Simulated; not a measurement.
# Effective band structure of K₂NaScF₆

K₂NaScF₆, cubic, space group Fm3̄m (No. 225), a = 8.472 Å. Its primitive cell is twice as large as that of a simpler lattice with five atoms a cell, if the elements that take turns on its sites are counted as one. Each dot is a state; its area is the share of a small-cell state that it holds at that k. Calculated with the r²SCAN functional (a plane-wave cutoff of 500 eV and 6 × 6 × 6 k-points). Zero is the highest filled state on the path. Labels are those of the small cell's zone, taken as ideal.

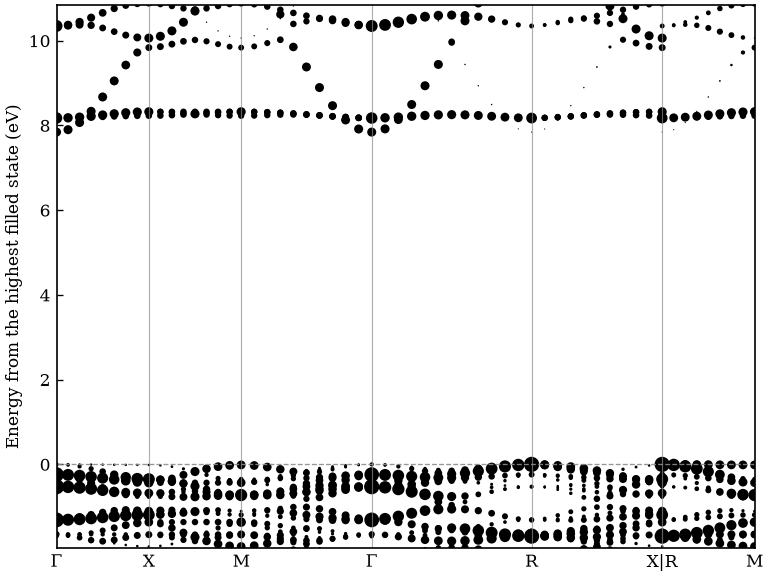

Levels that hold at least 0.8 of a state, those at one energy counted together, carry 58 % of the filled weight down to −2.0 eV, fragments under one half 18 %. Parts of the simple lattice's bands survive, others are split by the order. The gap on this path is 7.84 eV.

## Exercises

1. Why are some of the bands faint?

## Answers

1. The true cell is two times as large, so two wave vectors of the small cell fold onto one, and the order mixes their states. A state's shares over them add up to one. A state that is faint here has its weight at the others. Shares near one half mark states that the order mixes from the two.

Gaps from this functional are too small as a rule. Spin–orbit coupling is left out.

Cost of the run (SCF, states at listed k-points, bands and DOS, r2SCAN, K2NaScF6, 10 atoms, k-mesh 6×6×6, cutoff 500 eV, dense mesh 8×8×8): 13 s of wall time on 4 threads of Intel Xeon Platinum 8488C (Sapphire Rapids), shared host.
